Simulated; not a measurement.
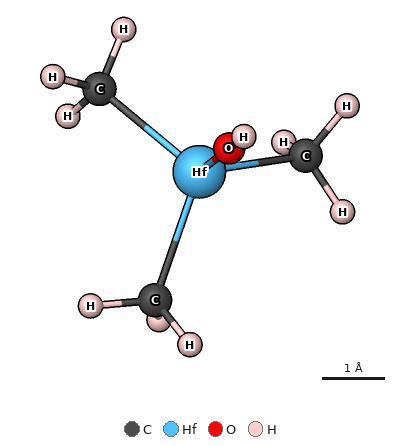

Figure 1. The starting structure (ball-and-stick view, seen at a tilt). Sticks mark near contacts. Bond lengths as drawn: C–H 1.10 Å, C–Hf 2.23 Å, Hf–O 1.91 Å and H–O 0.95 Å.

**Molecular dynamics, with input and output: C3H10HfO (part 1 of 2)**

- system: C3H10HfO, SMILES [CH3][Hf]([CH3])([CH3])[OH]
- method: RKS r2SCAN/def2-SVP

The geometry comes from this level: PBE0-D4/def2-TZVP.

The input
```yaml
crystal:
  periodic: [false, false, false]
  atoms:
    - {symbol: C, position_ang: [-1.884785, -0.698080, 0.650085]}
    - {symbol: Hf, position_ang: [0.024921, 0.358520, 0.216465]}
    - {symbol: C, position_ang: [1.697818, -1.012856, 0.738011]}
    - {symbol: C, position_ang: [0.113705, 0.732348, -1.975188]}
    - {symbol: O, position_ang: [0.145469, 1.994897, 1.197260]}
    - {symbol: H, position_ang: [-2.233489, -0.582439, 1.682121]}
    - {symbol: H, position_ang: [-1.769009, -1.774865, 0.464920]}
    - {symbol: H, position_ang: [-2.691593, -0.346172, -0.005993]}
    - {symbol: H, position_ang: [1.837682, -1.755052, -0.059916]}
    - {symbol: H, position_ang: [2.658068, -0.504562, 0.879005]}
    - {symbol: H, position_ang: [1.488141, -1.570443, 1.659888]}
    - {symbol: H, position_ang: [1.148573, 0.856463, -2.319370]}
    - {symbol: H, position_ang: [-0.442031, 1.620787, -2.295002]}
    - {symbol: H, position_ang: [-0.304056, -0.125444, -2.520056]}
    - {symbol: H, position_ang: [0.210587, 2.806889, 1.687780]}
basis:
  gaussian: {orbitals: def2-SVP}
hamiltonian: {xc: {name: r2SCAN}}
md: {timestep: 1 fs, n_steps: 50, ensemble: nvt_nose_hoover, temperature: 500, initial_velocities: maxwell_boltzmann, seed: 609}
```

Machine: 4 threads of Arm Neoverse V1, 23 GiB of memory available, shared host.

Command:
```bash
dft run in.yaml --threads 4 --pin off --events-out ev --progress --plain --max-ram 11315MiB
```

The program's output
```
Functional definition: r2SCAN
  name "r2SCAN"
  cite "Furness, Kaplan, Ning, Perdew & Sun, J. Phys. Chem. Lett. 11, 8208 (2020) doi:10.1021/acs.jpclett.0c02405"
  cite "Furness, Kaplan, Ning, Perdew & Sun, J. Phys. Chem. Lett. 11, 9248 (2020) doi:10.1021/acs.jpclett.0c03077"
  parent r2scan
  parameter k0 = 0.174
  parameter k1 = 0.065
  parameter a1 = 4.9479
  exchange = r2scan_x(k0 = k0, k1 = k1, a1 = a1)
  correlation = r2scan_c
1511 factors; their error is unknown
mean field evaluation 1: about -6599.5311 eV, gradient 1.0e2 eV
mean field evaluation 2: about -6525.2181 eV, gradient 2.0e2 eV
mean field evaluation 4: about -6622.7135 eV, gradient 1.5e1 eV
mean field evaluation 8: about -6623.1317 eV, gradient 2.3e-1 eV
mean field evaluation 16: about -6623.0438 eV, gradient 2.2e-4 eV
mean field -6623.04382638 eV, -243.3923713592 hartree, gradient 8.9e-5 eV, S^2 0.000000; 0 other end points of the search recorded, 0 dependent functions left out
the calculation of the forces begins
reference -6623.04385217 eV, -243.3923723068 hartree; 24, 24 occupied and 114, 114 virtual orbitals, 1511 factors
md step     0: t =     0.00 fs  T =   500.0 K  F+E_penalty+E_count = -6623.04382638 eV  E_kin = 0.840190 eV  conserved = -6622.20363639 eV  (28 SCF iters)
these checks for a lower state are left out or cut short: starts, cluster_reference, orbital_swaps, neighbouring_geometries, increment
1511 factors; their error is unknown
mean field -6622.92679169 eV, -243.3880704136 hartree, gradient 2.6e-5 eV, S^2 0.000000; 0 other end points of the search recorded, 0 dependent functions left out
the calculation of the forces begins
reference -6622.92681752 eV, -243.3880713628 hartree; 24, 24 occupied and 114, 114 virtual orbitals, 1511 factors
md step     1: t =     1.00 fs  T =   438.3 K  F+E_penalty+E_count = -6622.92679169 eV  E_kin = 0.736449 eV  conserved = -6622.19034486 eV  (31 SCF iters)
[... from here on the SCF iterations and repeated set-up lines of each step are left out, up to the last step ...]
md step     2: t =     2.00 fs  T =   343.7 K  F+E_penalty+E_count = -6622.75368287 eV  E_kin = 0.577563 eV  conserved = -6622.17614042 eV  (30 SCF iters)
md step     3: t =     3.00 fs  T =   329.6 K  F+E_penalty+E_count = -6622.73267061 eV  E_kin = 0.553796 eV  conserved = -6622.17894495 eV  (31 SCF iters)
md step     4: t =     4.00 fs  T =   377.6 K  F+E_penalty+E_count = -6622.82722133 eV  E_kin = 0.634431 eV  conserved = -6622.19295168 eV  (31 SCF iters)
md step     5: t =     5.00 fs  T =   376.0 K  F+E_penalty+E_count = -6622.83153378 eV  E_kin = 0.631805 eV  conserved = -6622.20001997 eV  (31 SCF iters)
md step     6: t =     6.00 fs  T =   285.3 K  F+E_penalty+E_count = -6622.66132824 eV  E_kin = 0.479375 eV  conserved = -6622.18238663 eV  (31 SCF iters)
md step     7: t =     7.00 fs  T =   230.7 K  F+E_penalty+E_count = -6622.56158396 eV  E_kin = 0.387621 eV  conserved = -6622.17454382 eV  (31 SCF iters)
md step     8: t =     8.00 fs  T =   268.1 K  F+E_penalty+E_count = -6622.63925996 eV  E_kin = 0.450517 eV  conserved = -6622.18951192 eV  (31 SCF iters)
md step     9: t =     9.00 fs  T =   304.9 K  F+E_penalty+E_count = -6622.70141203 eV  E_kin = 0.512384 eV  conserved = -6622.19005779 eV  (31 SCF iters)
md step    10: t =    10.00 fs  T =   311.4 K  F+E_penalty+E_count = -6622.70952903 eV  E_kin = 0.523201 eV  conserved = -6622.18767896 eV  (31 SCF iters)
md step    11: t =    11.00 fs  T =   304.9 K  F+E_penalty+E_count = -6622.69762641 eV  E_kin = 0.512399 eV  conserved = -6622.18693893 eV  (31 SCF iters)
md step    12: t =    12.00 fs  T =   297.3 K  F+E_penalty+E_count = -6622.68361770 eV  E_kin = 0.499541 eV  conserved = -6622.18618011 eV  (31 SCF iters)
md step    13: t =    13.00 fs  T =   290.3 K  F+E_penalty+E_count = -6622.67468960 eV  E_kin = 0.487841 eV  conserved = -6622.18937521 eV  (31 SCF iters)
md step    14: t =    14.00 fs  T =   268.3 K  F+E_penalty+E_count = -6622.63547445 eV  E_kin = 0.450851 eV  conserved = -6622.18759256 eV  (31 SCF iters)
md step    15: t =    15.00 fs  T =   257.1 K  F+E_penalty+E_count = -6622.60996592 eV  E_kin = 0.432032 eV  conserved = -6622.18136019 eV  (32 SCF iters)
md step    16: t =    16.00 fs  T =   275.1 K  F+E_penalty+E_count = -6622.65414729 eV  E_kin = 0.462261 eV  conserved = -6622.19582000 eV  (32 SCF iters)
md step    17: t =    17.00 fs  T =   237.7 K  F+E_penalty+E_count = -6622.58813389 eV  E_kin = 0.399398 eV  conserved = -6622.19319760 eV  (33 SCF iters)
md step    18: t =    18.00 fs  T =   150.6 K  F+E_penalty+E_count = -6622.42749089 eV  E_kin = 0.253046 eV  conserved = -6622.17934068 eV  (34 SCF iters)
md step    19: t =    19.00 fs  T =   116.9 K  F+E_penalty+E_count = -6622.36587657 eV  E_kin = 0.196455 eV  conserved = -6622.17464830 eV  (33 SCF iters)
md step    20: t =    20.00 fs  T =   178.5 K  F+E_penalty+E_count = -6622.47658563 eV  E_kin = 0.299951 eV  conserved = -6622.18226794 eV  (33 SCF iters)
md step    21: t =    21.00 fs  T =   269.2 K  F+E_penalty+E_count = -6622.64251563 eV  E_kin = 0.452430 eV  conserved = -6622.19638265 eV  (31 SCF iters)
md step    22: t =    22.00 fs  T =   278.5 K  F+E_penalty+E_count = -6622.66013212 eV  E_kin = 0.467910 eV  conserved = -6622.19937459 eV  (31 SCF iters)
md step    23: t =    23.00 fs  T =   207.4 K  F+E_penalty+E_count = -6622.51835837 eV  E_kin = 0.348490 eV  conserved = -6622.17781820 eV  (31 SCF iters)
md step    24: t =    24.00 fs  T =   203.1 K  F+E_penalty+E_count = -6622.51002578 eV  E_kin = 0.341218 eV  conserved = -6622.17747214 eV  (31 SCF iters)
md step    25: t =    25.00 fs  T =   278.5 K  F+E_penalty+E_count = -6622.65209537 eV  E_kin = 0.468003 eV  conserved = -6622.19364517 eV  (31 SCF iters)
md step    26: t =    26.00 fs  T =   314.9 K  F+E_penalty+E_count = -6622.71319096 eV  E_kin = 0.529187 eV  conserved = -6622.19469866 eV  (31 SCF iters)
md step    27: t =    27.00 fs  T =   283.9 K  F+E_penalty+E_count = -6622.65257946 eV  E_kin = 0.477068 eV  conserved = -6622.18739906 eV  (32 SCF iters)
md step    28: t =    28.00 fs  T =   240.7 K  F+E_penalty+E_count = -6622.57213483 eV  E_kin = 0.404384 eV  conserved = -6622.18072310 eV  (32 SCF iters)
md step    29: t =    29.00 fs  T =   237.3 K  F+E_penalty+E_count = -6622.56698593 eV  E_kin = 0.398679 eV  conserved = -6622.18231134 eV  (32 SCF iters)
md step    30: t =    30.00 fs  T =   259.5 K  F+E_penalty+E_count = -6622.61148715 eV  E_kin = 0.436074 eV  conserved = -6622.19053779 eV  (31 SCF iters)
md step    31: t =    31.00 fs  T =   259.2 K  F+E_penalty+E_count = -6622.60566585 eV  E_kin = 0.435618 eV  conserved = -6622.18638606 eV  (30 SCF iters)
md step    32: t =    32.00 fs  T =   271.0 K  F+E_penalty+E_count = -6622.61831083 eV  E_kin = 0.455368 eV  conserved = -6622.18056861 eV  (31 SCF iters)
md step    33: t =    33.00 fs  T =   315.8 K  F+E_penalty+E_count = -6622.70759988 eV  E_kin = 0.530672 eV  conserved = -6622.19602661 eV  (31 SCF iters)
md step    34: t =    34.00 fs  T =   305.9 K  F+E_penalty+E_count = -6622.68492950 eV  E_kin = 0.513989 eV  conserved = -6622.19164228 eV  (31 SCF iters)
md step    35: t =    35.00 fs  T =   257.5 K  F+E_penalty+E_count = -6622.58946629 eV  E_kin = 0.432650 eV  conserved = -6622.17901165 eV  (31 SCF iters)
md step    36: t =    36.00 fs  T =   260.4 K  F+E_penalty+E_count = -6622.59376247 eV  E_kin = 0.437502 eV  conserved = -6622.17987386 eV  (31 SCF iters)
md step    37: t =    37.00 fs  T =   314.1 K  F+E_penalty+E_count = -6622.69205218 eV  E_kin = 0.527821 eV  conserved = -6622.18946814 eV  (31 SCF iters)
md step    38: t =    38.00 fs  T =   341.3 K  F+E_penalty+E_count = -6622.74256325 eV  E_kin = 0.573479 eV  conserved = -6622.19621944 eV  (32 SCF iters)
md step    39: t =    39.00 fs  T =   287.3 K  F+E_penalty+E_count = -6622.64537196 eV  E_kin = 0.482770 eV  conserved = -6622.19159625 eV  (32 SCF iters)
md step    40: t =    40.00 fs  T =   210.0 K  F+E_penalty+E_count = -6622.49490888 eV  E_kin = 0.352845 eV  conserved = -6622.17256829 eV  (31 SCF iters)
md step    41: t =    41.00 fs  T =   235.0 K  F+E_penalty+E_count = -6622.54368944 eV  E_kin = 0.394970 eV  conserved = -6622.18062202 eV  (31 SCF iters)
md step    42: t =    42.00 fs  T =   314.6 K  F+E_penalty+E_count = -6622.69123239 eV  E_kin = 0.528649 eV  conserved = -6622.19626594 eV  (32 SCF iters)
md step    43: t =    43.00 fs  T =   327.2 K  F+E_penalty+E_count = -6622.70630904 eV  E_kin = 0.549880 eV  conserved = -6622.19223580 eV  (32 SCF iters)
md step    44: t =    44.00 fs  T =   283.8 K  F+E_penalty+E_count = -6622.62278478 eV  E_kin = 0.476878 eV  conserved = -6622.18377583 eV  (32 SCF iters)
md step    45: t =    45.00 fs  T =   256.9 K  F+E_penalty+E_count = -6622.57058125 eV  E_kin = 0.431642 eV  conserved = -6622.17867745 eV  (32 SCF iters)
md step    46: t =    46.00 fs  T =   288.3 K  F+E_penalty+E_count = -6622.62612866 eV  E_kin = 0.484491 eV  conserved = -6622.18330828 eV  (31 SCF iters)
md step    47: t =    47.00 fs  T =   335.2 K  F+E_penalty+E_count = -6622.71519603 eV  E_kin = 0.563230 eV  conserved = -6622.19589662 eV  (31 SCF iters)
md step    48: t =    48.00 fs  T =   317.0 K  F+E_penalty+E_count = -6622.67648521 eV  E_kin = 0.532623 eV  conserved = -6622.19019878 eV  (31 SCF iters)
md step    49: t =    49.00 fs  T =   276.7 K  F+E_penalty+E_count = -6622.59526761 eV  E_kin = 0.464929 eV  conserved = -6622.17890646 eV  (32 SCF iters)
these checks for a lower state are left out or cut short: starts, cluster_reference, orbital_swaps, neighbouring_geometries, increment
1511 factors; their error is unknown
mean field -6622.60341329 eV, -243.3761864767 hartree, gradient 9.3e-6 eV, S^2 0.000000; 0 other end points of the search recorded, 0 dependent functions left out
the calculation of the forces begins
reference -6622.60343841 eV, -243.3761873999 hartree; 24, 24 occupied and 114, 114 virtual orbitals, 1511 factors
1511 factors; their error is unknown
mean field evaluation 416: about -6622.6034 eV, gradient 1.5e-5 eV
mean field -6622.60341329 eV, -243.3761864767 hartree, gradient 1.5e-5 eV, S^2 0.000000; 1 other end points of the search recorded, 0 dependent functions left out
the calculation of the forces begins
reference -6622.60343841 eV, -243.3761873999 hartree; 24, 24 occupied and 114, 114 virtual orbitals, 1511 factors
md step    50: t =    50.00 fs  T =   275.7 K  F+E_penalty+E_count = -6622.60341329 eV  E_kin = 0.463343 eV  conserved = -6622.19075987 eV  (32 SCF iters)
```

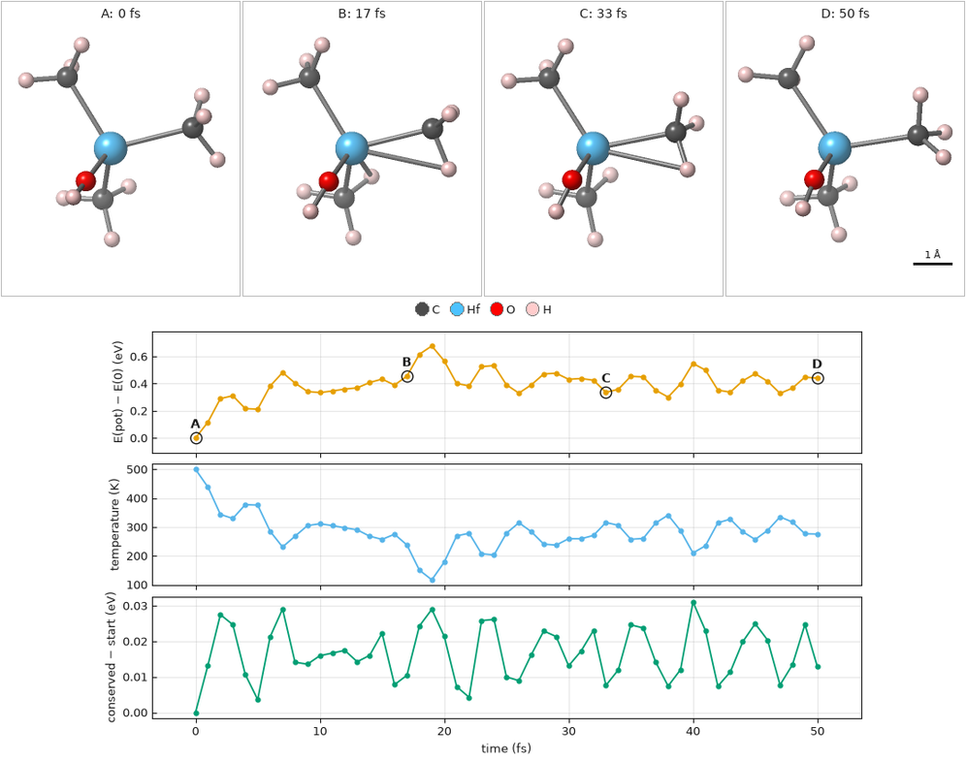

Figure 2. Frames of the molecular dynamics (ball-and-stick, seen at a tilt) above the curves, on which the letters mark them. The trajectory kept here has 51 frames over 50 fs. The temperature starts at 500 K, ranges from 117 to 500 K and averages 283 K over the second half. The potential energy ends 0.440 eV above its first value. The conserved quantity stays within 0.031 eV. After an unweighted best fit of the last frame on the first, the root-mean-square displacement is 0.48 Å, and H8 has moved furthest (1.07 Å).

```
Total energy: -6622.60343841 eV, -243.3761873999 hartree
Atom 0 at    -1.968551    -0.519504     0.647342 Å, force    -1.469567    -1.236056    -0.412848 eV/Å
Atom 1 at     0.033483     0.355310     0.221616 Å, force    -0.040270    -0.071415    -0.533025 eV/Å
Atom 2 at     1.789103    -0.964383     0.691416 Å, force     0.467361    -0.000888    -0.574316 eV/Å
Atom 3 at     0.149230     0.592048    -2.022739 Å, force     1.423012    -1.408908    -0.615932 eV/Å
Atom 4 at     0.026278     1.967374     1.275751 Å, force     0.195545    -1.434147    -0.377453 eV/Å
Atom 5 at    -1.783148    -1.242623     1.473199 Å, force     0.063573     0.080995     0.255676 eV/Å
Atom 6 at    -2.451137    -1.232220    -0.121060 Å, force     0.838988     0.840302     0.437503 eV/Å
Atom 7 at    -2.879797     0.060731     0.987441 Å, force     0.962787    -0.034690    -0.139177 eV/Å
Atom 8 at     1.870711    -1.488282    -0.312002 Å, force    -0.182698     0.051205     0.595741 eV/Å
Atom 9 at     2.849072    -0.607623     0.868319 Å, force    -0.957172    -0.047603     0.094009 eV/Å
Atom 10 at     1.544142    -1.724480     1.458017 Å, force     0.153903    -0.114056    -0.074614 eV/Å
Atom 11 at     1.191401     0.814927    -2.421429 Å, force    -0.620895    -0.038654     0.558965 eV/Å
Atom 12 at    -0.444850     1.403960    -2.383679 Å, force    -0.860145     1.112377    -0.384218 eV/Å
Atom 13 at    -0.142786    -0.286296    -2.694846 Å, force     0.051167     0.587600     0.948376 eV/Å
Atom 14 at     0.012029     2.898568     1.315960 Å, force    -0.025589     1.713937     0.221312 eV/Å
Dipole moment:     0.011418     0.242717    -0.014776 e Å
```

Trajectory as extended XYZ (Å, eV, eV/Å), 14 of the 51 frames kept, from step=0 to step=50
```
15
Properties=species:S:1:pos:R:3:forces:R:3 step=0 time_fs=0.0 energy=-6623.04383 temperature=500.0
C    -1.8848   -0.6981    0.6501    0.3059   0.1690  -0.0796
Hf    0.0249    0.3585    0.2165   -0.0232  -0.2791  -0.1665
C     1.6978   -1.0129    0.7380   -0.2758   0.2134  -0.0828
C     0.1137    0.7323   -1.9752   -0.0081  -0.0683   0.3504
O     0.1455    1.9949    1.1973    0.0018   0.0120   0.0060
H    -2.2335   -0.5824    1.6821   -0.1104   0.0229   0.3024
H    -1.7690   -1.7749    0.4649    0.0271  -0.3087  -0.0513
H    -2.6916   -0.3462   -0.0060   -0.2396   0.0999  -0.1768
H     1.8377   -1.7551   -0.0599    0.0447  -0.2149  -0.2255
H     2.6581   -0.5046    0.8790    0.2895   0.1395   0.0406
H     1.4881   -1.5704    1.6599   -0.0475  -0.1592   0.2689
H     1.1486    0.8565   -2.3194    0.2924   0.0452  -0.1069
H    -0.4420    1.6208   -2.2950   -0.1629   0.2571  -0.1057
H    -0.3041   -0.1254   -2.5201   -0.1180  -0.2407  -0.1604
H     0.2106    2.8069    1.6878    0.0240   0.3119   0.1872
```

Timing: the run behind this (15 atoms in its input) needed 3.5 min of wall time on 4 threads of Arm Neoverse V1. The machine was shared, and the program was a development build.
